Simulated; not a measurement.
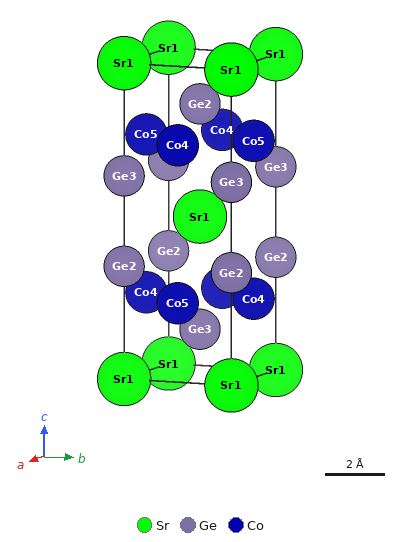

Figure 1. The structure as given in the input (spheres-only view of the cell 2 times as large as that of the calculation, set on its symmetry axes, seen slightly off an axis; atoms are numbered from 1 in the order of the input).

# SrCo2Ge2: a changed input and its effect

System: SrCo2Ge2 (I4/mmm, 5 atoms in the cell).
Method of run 1: Kohn-Sham DFT of a periodic cell, PBE, built-in PAW, spin-polarised.

The structure derives from a Materials Project entry. Text and figures count atoms from 1; the logs count them from 0 in places.

### Input, run 1
```yaml
crystal:
  lattice:
    - [-1.9947423712, 1.9947423712, 5.4832089555]
    - [1.9947423712, -1.9947423712, 5.4832089555]
    - [1.9947423712, 1.9947423712, -5.4832089555]
  atoms:
    - { symbol: Sr, position: [0.0, 0.0, 0.0] }
    - { symbol: Ge, position: [0.35683512, 0.35683512, 0.0] }
    - { symbol: Ge, position: [0.64316488, 0.64316488, 0.0] }
    - { symbol: Co, position: [0.25, 0.75, 0.5], spin: 2.0 }
    - { symbol: Co, position: [0.75, 0.25, 0.5], spin: 2.0 }
hamiltonian:
  xc: pbe
  pseudopotentials: { kind: paw }
magnetization:
  spin_polarized: true
kpoints:
  mp_grid: { grid: [9, 9, 9] }
scf:
  occupations: { method: fermi_dirac, width: 0.05 }
output:
  forces: true
  stress: true
  eigenvalues: true
  write_density: true
  write_potential: true
  elf: true
  volumetric_format: npy
```

Command:
```bash
dft run input.yaml --threads 2 --pin off --max-ram 5120MiB --backend cpu --events-out ev --progress --plain --runs-dir out
```

Hardware: 2 threads of AMD EPYC (Zen 5), 24 GiB of memory available, shared host.

### Output, shortened to warnings, some set-up lines, iterations and results (run 1)
```
WARN: the starting moments were not kept: the SCF closed with an absolute magnetisation of 4.6e-6 μB, where they sum to 4 μB in size (2 sites). That is at most 0.1 of that sum. Measured as dr2_m measures the in/out step, that magnetisation stands 1.2e-11 eV from none, at or under the dr2_threshold of 1.0e-7 eV: it is no larger than a step whose dr2_m would equal this threshold. The system may …
Basis set: ecut = 420 eV, 1703 PW (Γ), exchange–correlation on 90×90×90 points (8 copies of the dense FFT grid, shifted against one another)
Symmetry: 16 space group operations
k-points: 75 of 729
Initial density: superposition of atomic densities (chi_scale 0.1, normalization cell, long waves kept (reshape's long-wave potential 0.01 eV rms))
[...]
SCF iter   1: F=—  HF=-22389.656011 eV  |F-HF|=—  |Δ(HF+E_count)|=         —  Δρ=1.61e-1 (↑1.61e-1 ↓4.45e-2)  dr2=1.06e1  dr2_m=7.82e0  M=0.845 μB ∫|m|=1.232 μB  β_m=0.30  …
SCF iter   2: F=—  HF=-22386.034105 eV  |F-HF|=—  |Δ(HF+E_count)|=    3.62e0  Δρ=8.13e-2 (↑7.68e-2 ↓8.13e-2)  dr2=6.59e-1  dr2_m=4.84e0  M=0.598 μB ∫|m|=0.976 μB  β_m=0.46  …
SCF iter   3: F=—  HF=-22387.564084 eV  |F-HF|=—  |Δ(HF+E_count)|=    1.53e0  Δρ=5.77e-2 (↑5.23e-2 ↓5.77e-2)  dr2=3.25e-1  dr2_m=2.36e0  M=0.223 μB ∫|m|=0.508 μB  β_m=0.49  …
SCF iter   4: F=—  HF=-22388.559960 eV  |F-HF|=—  |Δ(HF+E_count)|=   9.96e-1  Δρ=2.74e-2 (↑6.44e-3 ↓2.74e-2)  dr2=1.07e0  dr2_m=9.74e-2  M=0.059 μB ∫|m|=0.169 μB  β_m=0.65  …
SCF iter   5: F=—  HF=-22388.577595 eV  |F-HF|=—  |Δ(HF+E_count)|=   1.76e-2  Δρ=6.22e-3 (↑6.22e-3 ↓3.00e-3)  dr2=5.64e-2  dr2_m=8.00e-3  M=0.009 μB ∫|m|=0.043 μB  β_m=0.68  …
[... 6 lines ...]
SCF iter  12: F=—  HF=-22388.572147 eV  |F-HF|=—  |Δ(HF+E_count)|=   3.76e-7  Δρ=1.62e-5 (↑8.12e-6 ↓1.62e-5)  dr2=4.22e-7  dr2_m=1.36e-8  M=-0.000 μB ∫|m|=0.000 μB  β_m=0.83  …
SCF iter  13: F=—  HF=-22388.572147 eV  |F-HF|=—  |Δ(HF+E_count)|=   2.70e-8  Δρ=4.20e-6 (↑1.69e-6 ↓4.20e-6)  dr2=2.66e-8  dr2_m=1.44e-9  M=-0.000 μB ∫|m|=0.000 μB  β_m=0.91  …
SCF iter  14: F=—  HF=-22388.572147 eV  |F-HF|=—  |Δ(HF+E_count)|=   2.85e-9  Δρ=5.93e-7 (↑5.93e-7 ↓3.74e-7)  dr2=7.26e-10  dr2_m=1.46e-11  M=0.000 μB ∫|m|=0.000 μB  β_m=0.82 …
SCF iter  15: F=-22388.572147 eV  HF=-22388.572147 eV  |F-HF|=1.25e-9  |Δ(HF+E_count)|=  3.64e-11  Δρ=7.60e-7 (↑5.66e-7 ↓7.60e-7)  dr2=1.42e-9  dr2_m=8.00e-12  M=0.000 μB …
SCF 1 converged in 15 iterations: F = -22388.572147 eV  dr2 = 1.42e-9
WARN: the starting moments were not kept: the SCF closed with an absolute magnetisation of 4.6e-6 μB, where they sum to 4 μB in size (2 sites). That is at most 0.1 of that sum. Measured as dr2_m measures the in/out step, that magnetisation stands 1.2e-11 eV from none, at or under the dr2_threshold …
SCF converged after 15 iterations
Magnetization: 0.0000 μB (36.0000 up, 36.0000 down)
Absolute magnetization: 0.0000 μB (∫|ρ↑−ρ↓|, with the PAW one-centre terms)
Spin contamination: 0.0000 ħ² per cell (⟨S²⟩ above its minimum at these occupations)
Per-site moments (μB) at R_I (Å): [(-1.4616485840661896e-7, 1.3317371193894283), (-1.1357249888323578e-7, 0.9542615220323855), (-1.1357249894056055e-7, 0.9542615220323855), (1.3736247946753603e-6, 0.9542615220323855), (1.3736247942937578e-6, 0.9542615220323855)]
Free energy (F): -22388.572147 eV
Harris-Foulkes:  -22388.572147 eV  (|F-HF|=1.25e-9)
Internal energy: -22388.557285 eV  (E = F + TS)
E sigma→0 (E₀):  -22388.564716 eV
Entropy (-TS):   -0.014863 eV (-2.973 meV/atom)
Fermi energy:    12.649263 eV
--- Per-component energies (eV) ---
  E_band       = -905.170412
  E_kinetic    = 1384.215689
  E_local      = -13731.898066  (includes V_loc(G=0)·N_el)
  E_nonlocal   = 1953.899862
  E_hartree    = 5923.351584
[...]
```

The input of run 2 differs as follows (lines with − go, lines with + come):
```diff
-    - { symbol: Sr, position: [0.0, 0.0, 0.0] }
-    - { symbol: Ge, position: [0.35683512, 0.35683512, 0.0] }
-    - { symbol: Ge, position: [0.64316488, 0.64316488, 0.0] }
-    - { symbol: Co, position: [0.25, 0.75, 0.5], spin: 2.0 }
-    - { symbol: Co, position: [0.75, 0.25, 0.5], spin: 2.0 }
+    - { symbol: Sr, position: [0.00231, 0.007744, 0.008229] }
+    - { symbol: Ge, position: [0.349257, 0.352829, -0.001377] }
+    - { symbol: Ge, position: [0.643658, 0.645867, 0.000228] }
+    - { symbol: Co, position: [0.244365, 0.747603, 0.497862], spin: 2.0 }
+    - { symbol: Co, position: [0.745975, 0.250919, 0.499719], spin: 2.0 }
-  write_density: true
-  write_potential: true
-  elf: true
-  volumetric_format: npy
```

Predict how the results change.

With the same functional and potentials, run 2 lies 9.9 meV per atom higher. The pressure goes from 2.94 to 4.24 GPa. The largest force goes from 0.414 to 0.817 eV/Å. The SCF takes 17 iterations against 15. The irreducible k-points go from 75 to 365. On the same kind of shared host run 2 took about 6.9 times as long.

### Output, shortened to warnings, some set-up lines, iterations and results (run 2)
```
WARN: the starting moments were not kept: the SCF closed with an absolute magnetisation of 1.2e-6 μB, where they sum to 4 μB in size (2 sites). That is at most 0.1 of that sum. Measured as dr2_m measures the in/out step, that magnetisation stands 4.8e-13 eV from none, at or under the dr2_threshold of 1.0e-7 eV: it is no larger than a step whose dr2_m would equal this threshold. The system may …
Basis set: ecut = 420 eV, 1703 PW (Γ), FFT grids on a1+a3, a2+a3, a3, exchange–correlation on 54×54×90 points (8 copies of the dense FFT grid, shifted against one another)
Symmetry: 1 space group operations
k-points: 365 of 729 (time reversal used)
Initial density: superposition of atomic densities (chi_scale 0.1, normalization cell, long waves kept (reshape's long-wave potential 0.01 eV rms))
[...]
SCF iter   1: F=—  HF=-22389.553108 eV  |F-HF|=—  |Δ(HF+E_count)|=         —  Δρ=1.65e-1 (↑1.65e-1 ↓4.86e-2)  dr2=1.04e1  dr2_m=8.51e0  M=0.733 μB ∫|m|=1.110 μB  β_m=0.30  …
SCF iter   2: F=—  HF=-22385.916571 eV  |F-HF|=—  |Δ(HF+E_count)|=    3.64e0  Δρ=8.29e-2 (↑7.77e-2 ↓8.29e-2)  dr2=6.57e-1  dr2_m=5.00e0  M=0.540 μB ∫|m|=0.903 μB  β_m=0.46  …
SCF iter   3: F=—  HF=-22387.495408 eV  |F-HF|=—  |Δ(HF+E_count)|=    1.58e0  Δρ=5.40e-2 (↑4.92e-2 ↓5.40e-2)  dr2=3.30e-1  dr2_m=2.07e0  M=0.260 μB ∫|m|=0.534 μB  β_m=0.73  …
SCF iter   4: F=—  HF=-22388.755258 eV  |F-HF|=—  |Δ(HF+E_count)|=    1.26e0  Δρ=2.68e-2 (↑2.68e-2 ↓2.01e-2)  dr2=1.94e0  dr2_m=1.15e-2  M=0.067 μB ∫|m|=0.127 μB  β_m=0.71  …
SCF iter   5: F=—  HF=-22388.521967 eV  |F-HF|=—  |Δ(HF+E_count)|=   2.33e-1  Δρ=6.75e-3 (↑6.75e-3 ↓2.96e-3)  dr2=5.53e-2  dr2_m=1.02e-2  M=0.030 μB ∫|m|=0.071 μB  β_m=0.71  …
[... 8 lines ...]
SCF iter  14: F=—  HF=-22388.522603 eV  |F-HF|=—  |Δ(HF+E_count)|=   3.49e-8  Δρ=6.08e-6 (↑6.08e-6 ↓5.59e-6)  dr2=9.22e-8  dr2_m=2.23e-9  M=-0.000 μB ∫|m|=0.000 μB  β_m=0.81  …
SCF iter  15: F=—  HF=-22388.522603 eV  |F-HF|=—  |Δ(HF+E_count)|=   2.00e-9  Δρ=5.60e-6 (↑5.60e-6 ↓5.13e-6)  dr2=8.13e-8  dr2_m=1.84e-10  M=-0.000 μB ∫|m|=0.000 μB  β_m=0.71 …
SCF iter  16: F=—  HF=-22388.522603 eV  |F-HF|=—  |Δ(HF+E_count)|=   7.36e-9  Δρ=1.53e-6 (↑1.53e-6 ↓1.23e-6)  dr2=7.29e-9  dr2_m=3.41e-11  M=-0.000 μB ∫|m|=0.000 μB  β_m=0.81 …
SCF iter  17: F=-22388.522603 eV  HF=-22388.522603 eV  |F-HF|=3.49e-8  |Δ(HF+E_count)|=  9.90e-10  Δρ=3.72e-6 (↑3.72e-6 ↓3.72e-6)  dr2=3.98e-8  dr2_m=1.99e-12  M=0.000 μB …
SCF 1 converged in 17 iterations: F = -22388.522603 eV  dr2 = 3.98e-8
WARN: the starting moments were not kept: the SCF closed with an absolute magnetisation of 1.2e-6 μB, where they sum to 4 μB in size (2 sites). That is at most 0.1 of that sum. Measured as dr2_m measures the in/out step, that magnetisation stands 4.8e-13 eV from none, at or under the dr2_threshold …
SCF converged after 17 iterations
Magnetization: 0.0000 μB (36.0000 up, 36.0000 down)
Absolute magnetization: 0.0000 μB (∫|ρ↑−ρ↓|, with the PAW one-centre terms)
Spin contamination: 0.0000 ħ² per cell (⟨S²⟩ above its minimum at these occupations)
Per-site moments (μB) at R_I (Å): [(-2.3645530835419336e-8, 1.324880824802013), (2.90593303487807e-8, 0.9457193993071258), (3.0454240902018355e-8, 0.9418365445999183), (1.2749987203721962e-7, 0.9418365445999183), (3.422302056464779e-8, 0.9457193993071258)]
Free energy (F): -22388.522603 eV
Harris-Foulkes:  -22388.522603 eV  (|F-HF|=3.49e-8)
Internal energy: -22388.504529 eV  (E = F + TS)
E sigma→0 (E₀):  -22388.513566 eV
Entropy (-TS):   -0.018074 eV (-3.615 meV/atom)
Fermi energy:    12.676815 eV
--- Per-component energies (eV) ---
  E_band       = -906.052089
  E_kinetic    = 1385.424582
  E_local      = -13865.937616  (includes V_loc(G=0)·N_el)
  E_nonlocal   = 1954.260426
  E_hartree    = 5989.787333
  E_xc         = -645.570600
[...]
```

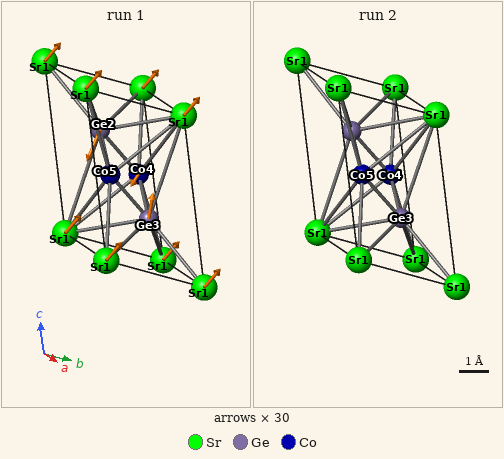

Figure 2. The two input geometries at one scale (ball-and-stick view of the reduced cell, seen slightly off an axis). The orange arrows on the first give the shifts of the atoms relative to the cell, with their mean removed, magnified 30 times. The largest move is that of Ge2, 0.041 Å. By element the largest moves are Ge 0.041 Å, Sr 0.033 Å, Co 0.019 Å. (The mean shift of all atoms is removed.) The cell doesn't change. Among the contacts that change: Sr1–Ge2 3.913 → 3.847 Å, Sr1–Co4 3.390 → 3.342 Å, Ge3–Co4 2.313 → 2.283 Å, Sr1–Co5 3.390 → 3.361 Å.

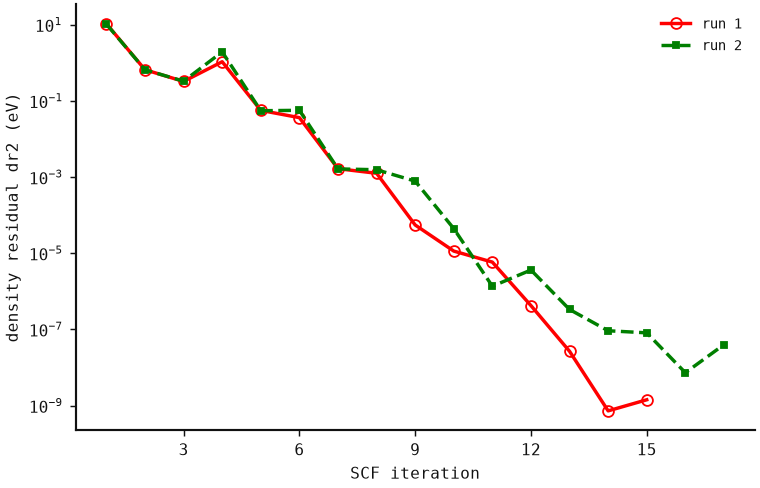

Figure 3. Convergence of the two runs: density residual dr2 against the SCF iteration. Run 1 takes 15 iterations in all, and run 2 takes 17.

### The two runs side by side

| quantity | run 1 | run 2 |
| --- | --- | --- |
| outcome | converged | converged |
| free energy per atom (eV) | −4477.7144 | −4477.7045 |
| energy per atom, smearing taken to zero (eV) | −4477.7129 | −4477.7027 |
| gap on the mesh (eV) | 0.00 | 0.00 |
| net moment of the cell (μB) | 0.00 | 0.00 |
| absolute moment of the cell (μB) | 0.00 | 0.00 |
| pressure (GPa) | 2.94 | 4.24 |
| largest force (eV/Å) | 0.414 | 0.817 |
| SCF iterations | 15 | 17 |
| irreducible k-points | 75 | 365 |
| plane waves at Γ | 1703 | 1703 |
| wall time (shared host) | 11 s | 76 s |

For both runs: Warnings: some starting moments were not kept.
